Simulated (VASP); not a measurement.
## Driving VASP from ASE on CrTe2

Do ASE scripts that read CrTe2 from different structure formats give one answer, and do several routes find one equilibrium volume? All runs use r2SCAN. Left out of this account: 2 further runs (self-consistent run: it stopped with no message; fields: a reference on another mesh). The start is a computed cell from the Materials Project.

Main program and level: VASP 6.6.1; r2SCAN, spin-polarised from a ferromagnetic start (one magnetic atom a cell); plane waves and PAW (Cr_pv, Te).

## 1. Starting point

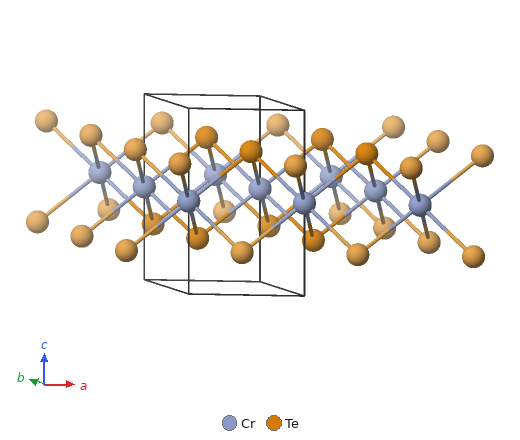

The starting structure, seen slightly off an axis (chromium light blue, tellurium orange). 2×2×1 cells are drawn. Some periodic images of atoms are drawn too.

As a file:

```
Cr Te
1.0
     3.86326    0.00000    0.00000
    -1.93163    3.34568    0.00000
     0.00000    0.00000    6.19955
Cr Te
1 2
Direct
  0.00000 0.00000 0.50000
  0.33333 0.66667 0.25212
  0.66667 0.33333 0.74788
```

## 2. Total energy, forces and stress (r2SCAN, through ASE)

A single point through ASE, with the structure read from a POSCAR.

Contents of run.py:

```python
import numpy as np
from ase.calculators.vasp import Vasp
from ase.io import read
from ase.dft.bandgap import bandgap

atoms = read('structure.vasp')

calc = Vasp(
    xc='r2scan',
    pp='PBE',
    prec='Accurate',
    encut=400,
    ediff=1e-06,
    nelm=100,
    ismear=-1,
    sigma=0.05,
    lreal=False,
    algo='Normal',
    lasph=True,
    nbands=21,
    ispin=2,
    lmaxmix=4,
    lorbit=11,
    lwave=False,
    lcharg=False,
    kpar=4,
    isif=2,
    pp_version='64',
    setups={'Cr': '_pv', 'Te': ''},
    kpts=(9, 9, 5),
    gamma=True,
    txt='vasp.out',
    magmom=[3.0, 0.0, 0.0],
)
atoms.calc = calc

print("energy (eV):", round(atoms.get_potential_energy(), 6))
print("Fermi level (eV):", round(calc.get_fermi_level(), 4))
print("forces (eV/A):")
print(np.round(atoms.get_forces(), 4))
print("stress (GPa, Voigt, tension positive):", np.round(atoms.get_stress() * 160.21766, 3))
print("magnetic moment (muB):", round(atoms.get_magnetic_moment(), 3))
gap, p1, p2 = bandgap(calc, direct=False)
print("gap on the mesh (eV):", round(gap, 4))
```

Contents of structure.vasp:

```
CrTe2
1.0
    3.8632595901      0.0000000000      0.0000000000
   -1.9316297951      3.3456809465      0.0000000000
    0.0000000000      0.0000000000      6.1995532122
Cr Te
1 2
Direct
    0.0000000000      0.0000000000      0.5000000000
    0.3333333300      0.6666666700      0.2521245300
    0.6666666700      0.3333333300      0.7478754700
```

The projector-augmented-wave data sets are Cr_pv and Te (PBE family, release 64).

Run with:

```bash
$ export ASE_VASP_COMMAND="mpirun -np 4 vasp_std"
$ python run.py
```

The program printed:

```text
energy (eV): -66.987741
Fermi level (eV): 5.8464
forces (eV/A):
[[-0.      0.      0.    ]
 [-0.     -0.      0.0342]
 [ 0.      0.     -0.0342]]
stress (GPa, Voigt, tension positive): [ 0.105  0.105  0.286 -0.    -0.    -0.   ]
magnetic moment (muB): 2.498
gap on the mesh (eV): 0.0
```

Run time: 62 s. Hardware: 4 MPI ranks of Intel Xeon 6975P-C (Granite Rapids), shared host; peak memory 1 GiB.

Lines that name or quote the potential files are left out of all logs, and their timing lines are given in words.

The INCAR that ASE wrote:

```
ENCUT = 400.000000
SIGMA = 0.050000
EDIFF = 1.00e-06
ALGO = Normal
METAGGA = R2SCAN
PREC = Accurate
ISIF = 2
ISMEAR = -1
ISPIN = 2
KPAR = 4
LMAXMIX = 4
LORBIT = 11
NBANDS = 21
NELM = 100
MAGMOM = 1*3.0000 2*0.0000
LASPH = .TRUE.
LCHARG = .FALSE.
LWAVE = .FALSE.
LREAL = .FALSE.
```

The KPOINTS that ASE wrote:

```
KPOINTS created by Atomic Simulation Environment
0
Gamma
9 9 5
0 0 0
```

vasp.out:

```text
[banner, memory and clock lines left out]
running    4 mpi-ranks, on    1 nodes
 distrk:  each k-point on    1 cores,    4 groups
 distr:  one band on    1 cores,    1 groups

 POSCAR found type information on POSCAR CrTe
 POSCAR found :  2 types and       3 ions
|                                                                             |
|               ----> ADVICE to this user running VASP <----                  |
|                                                                             |
|     You enforced a specific xc type in the INCAR file but a different       |
|     [... a line on the potential file left out ...]
|     I HOPE YOU KNOW WHAT YOU ARE DOING!                                     |
|                                                                             |

 LDA part: xc-table for (None), standard interpolation
 POSCAR, INCAR and KPOINTS ok, starting setup
 FFT: planning ... GRIDC
 FFT: planning ... GRID_SOFT
 FFT: planning ... GRID
 WAVECAR not read
 entering main loop
       N       E                     dE             d eps       ncg     rms          rms(c)
DAV:   1     0.689757728496E+02    0.68976E+02   -0.10903E+04  4944   0.852E+02
DAV:   2    -0.654211007013E+02   -0.13440E+03   -0.12983E+03  4486   0.226E+02
DAV:   3    -0.719707455006E+02   -0.65496E+01   -0.64303E+01  5088   0.514E+01
DAV:   4    -0.720854272374E+02   -0.11468E+00   -0.11356E+00  5461   0.673E+00
DAV:   5    -0.720886786044E+02   -0.32514E-02   -0.32462E-02  5359   0.111E+00    0.151E+01
DAV:   6    -0.729197916866E+02   -0.83111E+00   -0.84372E+01  4900   0.546E+01    0.731E+02
DAV:   7    -0.736197410910E+02   -0.69995E+00   -0.19732E+00  4590   0.895E+00    0.672E+02
DAV:   8    -0.668791205246E+02    0.67406E+01   -0.53407E+01  4638   0.380E+01    0.887E+00
DAV:   9    -0.669574873985E+02   -0.78367E-01   -0.21427E+00  4727   0.949E+00    0.391E+00
DAV:  10    -0.669821633214E+02   -0.24676E-01   -0.19732E-01  4750   0.316E+00    0.239E+00
DAV:  11    -0.669903377355E+02   -0.81744E-02   -0.30617E-02  4805   0.916E-01    0.158E+00
DAV:  12    -0.669923958695E+02   -0.20581E-02   -0.45615E-03  4780   0.362E-01    0.130E+00
DAV:  13    -0.669927711494E+02   -0.37528E-03   -0.48092E-04  5004   0.157E-01    0.116E+00
DAV:  14    -0.669928513799E+02   -0.80230E-04   -0.22085E-04  5067   0.696E-02    0.112E+00
DAV:  15    -0.669928562485E+02   -0.48686E-05   -0.76238E-05  4856   0.439E-02    0.109E+00
DAV:  16    -0.669928544430E+02    0.18055E-05   -0.85357E-06  4780   0.183E-02    0.106E+00
DAV:  17    -0.669928540472E+02    0.39582E-06   -0.12237E-06  3273   0.829E-03
   1 F= -.66992854E+02 E0= -.66987741E+02  d E =-.102267E-01  mag=     2.4984
```

OUTCAR, selected parts (step 2):

```text
ion  position               nearest neighbor table
   1  0.000  0.000  0.500-   2 2.71   3 2.71   3 2.71   2 2.71   3 2.71   2 2.71
   2  0.333  0.667  0.252-   1 2.71   1 2.71   1 2.71
   3  0.667  0.333  0.748-   1 2.71   1 2.71   1 2.71

  LATTYP: Found a hexagonal cell.
 ALAT       =     3.8632595901
 C/A-ratio  =     1.6047467346

 Subroutine GETGRP returns: Found 12 space group operations
 (whereof 12 operations were pure point group operations)

The static configuration has the point symmetry D_3d.

 Found     50 irreducible k-points:

   k-points           NKPTS =     50   k-points in BZ     NKDIM =     50   number of bands    NBANDS=     21

   dimension x,y,z NGX =    28 NGY =   28 NGZ =   40
   dimension x,y,z NGXF=    56 NGYF=   56 NGZF=   80

   ENCUT  =  400.0 eV  29.40 Ry    5.42 a.u.   6.30  6.30 10.11*2*pi/ulx,y,z

   NELECT =      24.0000    total number of electrons

 k-points in reciprocal lattice and weights: KPOINTS created by Atomic Simulation Env
   0.00000000  0.00000000  0.00000000       0.002
   0.11111111  0.00000000  0.00000000       0.015
   0.22222222  0.00000000  0.00000000       0.015
   0.33333333  0.00000000  0.00000000       0.015
   0.44444444  0.00000000  0.00000000       0.015
   0.11111111  0.11111111  0.00000000       0.015
   0.22222222  0.11111111  0.00000000       0.030
   0.33333333  0.11111111  0.00000000       0.030
   0.44444444  0.11111111  0.00000000       0.015
[...]
-0.22222222 -0.44444444  0.40000000       0.030
   0.33333333  0.33333333  0.40000000       0.010

 average (electrostatic) potential at core
       1 -74.8340       2 -92.9237       3 -92.9237

 E-fermi :   5.8464

 spin component 1
 k-point     1 :       0.0000    0.0000    0.0000
  band No.  band energies     occupation
    ...
      7       3.3674      1.00000
      8       3.3675      1.00000
      9       4.4635      1.00000
     10       4.4635      1.00000
     11       4.6659      1.00000
     12       7.1109      0.00000
     13       7.1109      0.00000
     14       7.4652      0.00000
     15       7.9515      0.00000
     16       8.6082      0.00000
    ...

 k-point     2 :       0.1111    0.0000    0.0000
  band No.  band energies     occupation
    ...
      7       3.1911      1.00000
      8       3.4258      1.00000
      9       4.3473      1.00000
     10       4.3760      1.00000
     11       4.6124      1.00000
     12       6.2968      0.00012
     13       6.8275      0.00000
     14       7.2026      0.00000
     15       7.9554      0.00000
     16       8.3257      0.00000
    ...

 k-point     3 :       0.2222    0.0000    0.0000
  band No.  band energies     occupation
    ...
      8       3.5796      1.00000
      9       3.6785      1.00000
     10       4.1867      1.00000
     11       4.4811      1.00000
     12       5.3433      0.99996
     13       6.2074      0.00073
     14       6.2919      0.00013
     15       7.9549      0.00000
     16       8.2693      0.00000
     17       8.7250      0.00000
    ...

 k-point     4 :       0.3333    0.0000    0.0000
  band No.  band energies     occupation
    ...
     10       4.1407      1.00000
     11       4.2138      1.00000
     12       4.9422      1.00000
     13       5.4889      0.99922
     14       5.5372      0.99794
     15       7.9062      0.00000
     16       8.0462      0.00000
     17       8.7685      0.00000
     18      11.1944      0.00000
     19      12.5858      0.00000
    ...

 k-point     5 :       0.4444    0.0000    0.0000
  band No.  band energies     occupation
    ...
     10       3.7259      1.00000
     11       4.4465      1.00000
     12       4.7681      1.00000
     13       4.9426      1.00000
     14       5.0399      1.00000
     15       7.5756      0.00000
     16       7.9803      0.00000
     17       8.7871      0.00000
     18      11.0720      0.00000
     19      12.1308      0.00000
    ...

 k-point     6 :       0.1111    0.1111    0.0000
  band No.  band energies     occupation
    ...
      8       3.5017      1.00000
      9       3.9370      1.00000
     10       4.2327      1.00000
     11       4.5273      1.00000
     12       5.6079      0.99159
     13       5.9106      0.21672
     14       7.0688      0.00000
     15       7.9557      0.00000
     16       8.1866      0.00000
     17       8.5278      0.00000
    ...

  Total       -0.0523932     -0.0523932     -0.1428356      0.0000000      0.0000000      0.0000000
  in kB       -1.0475794     -1.0475794     -2.8559353      0.0000000      0.0000000      0.0000000
  external PRESSURE =      -1.6503647 kB  Pullay stress =       0.0000000 kB

  energy-cutoff  :      400.00
  volume of cell :       80.13
      direct lattice vectors                 reciprocal lattice vectors
     3.863259590  0.000000000  0.000000000     0.258848772  0.149446408  0.000000000
    -1.931629795  3.345680946  0.000000000     0.000000000  0.298892816  0.000000000
     0.000000000  0.000000000  6.199553212     0.000000000  0.000000000  0.161301946

 POSITION                                       TOTAL-FORCE (eV/Angst)
 -----------------------------------------------------------------------------------
      0.00000      0.00000      3.09978        -0.000000      0.000000      0.000000
     -0.00000      2.23045      1.56306        -0.000000     -0.000000      0.034205
      1.93163      1.11523      4.63649         0.000000      0.000000     -0.034205
 -----------------------------------------------------------------------------------
    total drift:                                0.000000     -0.000000     -0.000000

  FREE ENERGIE OF THE ION-ELECTRON SYSTEM (eV)
  ---------------------------------------------------
  free  energy   TOTEN  =       -66.9928540472 eV

  energy  without entropy=      -66.9826273351  energy(sigma->0) =      -66.98774069

 total charge
# of ion       s       p       d       tot
------------------------------------------
    1        0.414   6.232   4.106  10.752
    2        1.389   2.001   0.037   3.426
    3        1.389   2.001   0.037   3.426
--------------------------------------------------
tot          3.192  10.233   4.179  17.604

 magnetization (x)
# of ion       s       p       d       tot
------------------------------------------
    1        0.088   0.031   2.956   3.075
    2       -0.011  -0.254   0.006  -0.259
    3       -0.011  -0.254   0.006  -0.259
--------------------------------------------------
tot          0.066  -0.476   2.968   2.558

[... 6 further parts left out ...]
```

The cell holds one magnetic atom, so no antiferromagnetic order fits into it. The k-mesh is coarse for a metal. The PAW data sets were made with PBE, which is usual practice but a small mismatch for other functionals.

This step gave:

```yaml
electronic_steps: 17
electrons: 24
bands: 21
irreducible_k_points: 50
symmetry_operations: 12
free_energy_toten: -66.9929 eV
energy_at_zero_smearing: -66.9877 eV
fermi_energy: 5.846 eV
pressure: -0.1650 GPa
moment_of_the_cell_from_the_last_line_of_the_log: 2.498 μB
metallic: yes
```

Spin moment in the PAW sphere by atom:

```csv
atom,spin moment in the PAW sphere (μB)
Cr1,3.08
Te2,-0.26
Te3,-0.26
```

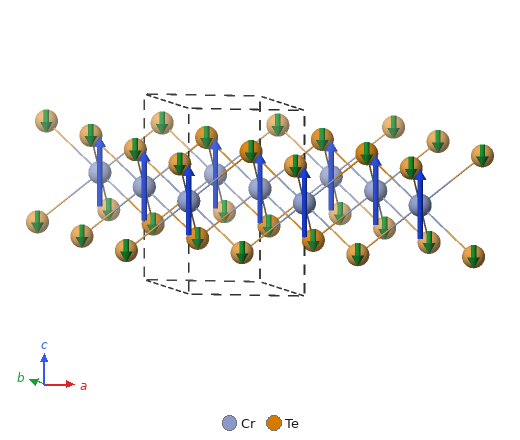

Spin moment in the PAW sphere as arrows, the longest 3.08 μB. Up and down stand for the sign. Arrows give size and sign along the axis of quantisation, drawn up and down the page. Each arrow also spans its atom, so small moments look longer than they are. The two directions have two colours. 2×2×1 cells are drawn. Some periodic images of atoms are drawn too.

The pressure is -0.17 GPa and the largest force 0.034 eV/Å, so the cell is not at a minimum at these settings.

(Continued in part 2 of 4.)

[Lines on the potential files, build, host, timing and source positions are cut from VASP's logs without a mark.]

[Logs are printed without paths, hosts, clocks, repeated set-up lines and the standing remarks that a program may print on its own settings, such as how far it seeks lower states.]

[Hosts, paths, dates, database ids (printed as entryN), source tags and the programs' standing remarks are cut or masked in the printed files.]

[A measured line is paired with the nearest computed mode of its activity, which favours agreement.]

[In band tables of VASP the shares of atoms and orbitals are scaled to a sum of 1 inside the atoms' spheres.]
